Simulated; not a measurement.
# H₂Cl (doublet): inputs that go wrong at distance Cl1–H2 along a hydrogen transfer = 1.279 Å

2 inputs are run for H₂Cl (doublet) as typed; the log has to tell whether the result can be used and what must change.

The runs use an electronic-structure code, Gaussian basis; the settings change from run to run.

10 further runs of the same task are left out: 2 for a mislabelled method, 7 that didn't finish, 1 set aside as unsound or not needed.

## 1. The system

The geometry derives from fragments relaxed apart (PBE0/def2-TZVP) and kept rigid, so it is no stationary point. A hydrogen atom is moved between rigid fragments.

3 atoms, charge 0, spin multiplicity 2.

Atoms are counted from 1 here; the program's logs count them from 0.

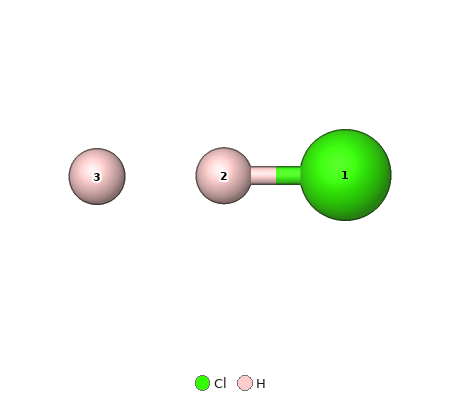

The structure; chlorine green, hydrogen pink; atoms are numbered from 1 in the order of the file.

## 2. Input 1

in.yaml reads:

```yaml
crystal:
  periodic: [false, false, false]
  atoms:
    - {symbol: Cl, position_ang: [0.000000, 0.000000, -1.298267]}
    - {symbol: H, position_ang: [0.000000, 0.000000, -0.019467]}
    - {symbol: H, position_ang: [0.000000, 0.000000, 1.317733]}
basis:
  gaussian: {orbitals: 6-31G}
magnetization: {spin_polarized: false, initial_magnetization: 2}
correlation: {active_space: {window: {electrons: 11, orbitals: 8}, fixed_orbitals: true, states: [{multiplicity: 2, weights: [1, 0.5, 1, 1]}], root: 1}}
```

On the command line:

```
$ dft run in.yaml --threads 1 --pin off --events-out ev --progress --plain --max-ram 2393MiB
```

The program printed:

```text
Error: a molecule whose nuclei and cores have a total charge of 19 cannot have a net charge of 0 together with 2 unpaired electrons
```

Run time: 0.03 s. Hardware: 1 thread of Arm Neoverse V1, shared host.

Diagnosis: The run was refused. The number of unpaired electrons doesn't fit the electron count. Cure: make charge and initial_magnetization agree.

## 3. Input 2

in.yaml reads:

```yaml
crystal:
  periodic: [false, false, false]
  atoms:
    - {symbol: Cl, position_ang: [0.000000, 0.000000, -1.298267]}
    - {symbol: H, position_ang: [0.000000, 0.000000, -0.019467]}
    - {symbol: H, position_ang: [0.000000, 0.000000, 1.317733]}
basis:
  gaussian: {orbitals: def2-mTZVP}
magnetization: {spin_polarized: false, initial_magnetization: 1}
correlation: {method: sc_nevpt2, electrons: outside_noble_gas, active_space: {window: {electrons: 1, orbitals: 3}}}
output: {forces: true}
```

The command is unchanged.

The program printed:

```text
Functional definition: HF
  name "HF"
  cite "Fock, Z. Phys. 61, 126 (1930) doi:10.1007/BF01340294"
  parent pbe
  exchange = exact_x
  correlation = 0
259 factors; integrals over basis functions are off by at most 7.6e-4 eV
mean field evaluation 1: about -12531.7646 eV, gradient 1.1e1 eV
mean field evaluation 2: about -12531.7649 eV, gradient 1.1e1 eV
mean field evaluation 4: about -12532.8092 eV, gradient 1.6e0 eV
mean field evaluation 8: about -12532.8299 eV, gradient 2.5e-4 eV
mean field -12532.82990209 eV, -460.5730038445 hartree, gradient 2.3e-6 eV, S^2 0.750000; 0 other end points of the search recorded, 0 dependent functions left out
reference -12532.82990209 eV, -460.5730038445 hartree; 10, 9 occupied and 18, 19 virtual orbitals, 259 factors
state -12532.82990209 eV, -460.5730038445 hartree
state -12532.82990209 eV, -460.5730038445 hartree; corrected -12536.82150369 eV, -460.7196924979 hartree
WARN: 2 active orbitals are nearly empty or full. The corrections depend on them more than the energy does, and are more stable in an active space without them
the calculation of the forces begins
Error: an active orbital is full or empty, and SC-NEVPT2 has no forces then: leave it out of the active space
```

Run time: 0.45 s. Hardware: 1 thread of Arm Neoverse V1, shared host.

**Diagnosis.** The run stopped with an error. It says: «an active orbital is full or empty, and SC-NEVPT2 has no forces then: leave it out of the active space». Cure: drop the forces, or choose an active space whose orbitals are all partly filled.

## 4. How the runs ended

| input | level | ended | cause | time |
| --- | --- | --- | --- | --- |
| 1 | CASCI(11,8)/6-31G | refused | the number of unpaired electrons doesn't fit the electron count | 0.03 s |
| 2 | NEVPT2(1,3)/def2-mTZVP | stopped by an error | an active orbital is full or empty, and SC-NEVPT2 has no forces then: leave it out of the active space | 0.45 s |

1 refused, 1 stopped by an error.
